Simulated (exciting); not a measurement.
Two BSE runs for the O K edge of AcClO, space group P4/nmm. Run A: exciting, all-electron LAPW+lo, LDA, exchange and screened direct term (singlet BSE), 3×3×2 shifted k points, 57 conduction bands, |G+q| up to 3 bohr⁻¹, full RPA screening with nempty = 91, Lorentzian half width 0.45 eV. Run B has a fault in its input.

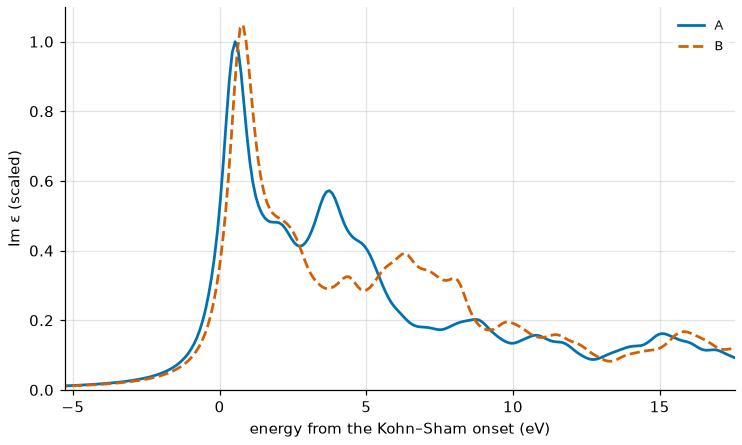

Energy from the Kohn–Sham onset, core level to the lowest empty state found on the meshes used; one zero for both, scaled to A's maximum.

The database entry behind the starting cell is an old determination (1949), so it need not match the best structure at ambient conditions.

Question: What most likely went wrong in run B?

The basis cutoff rgkmax is far too low (basis cutoff rgkmax from 7 to 4.5). The spectrum differs from run A by 31 % r.m.s. The highest maximum lies at 0.8 eV (1.05), against 0.5 eV (1.00). The first bright state moves from -0.20 to 0.11 eV. The lowest bare transition of this run lies at 0.74 eV, against 0.39. A small basis shifts bands and core levels against each other. Other settings could leave a like mark; this is the change that was made.

Wall times in the study that this comes from, which may hold more runs than are used here (exciting, LDA, LAPW, AcClO, 6 atoms), all on 4 MPI ranks of Intel Xeon 6975P-C (Granite Rapids), shared host:

| run | k-mesh | empty bands | runs | wall time |
| --- | --- | --- | --- | --- |
| SCF | 4×4×2 | – | 2 | 45 to 60 s each |
| core-level BSE | 3×3×2 | 57 | 1 | 12 min |
| SCF (altered settings) | 4×4×2 | – | 1 | 38 s |
| core-level BSE (altered settings) | 3×3×2 | 57 | 1 | 9.3 min |

Each time is that of one step. Some steps read the files of earlier runs, which need not all be listed here.

[Hosts, paths, dates, database ids (printed as entryN), source tags and the programs' standing remarks are cut or masked in the printed files.]
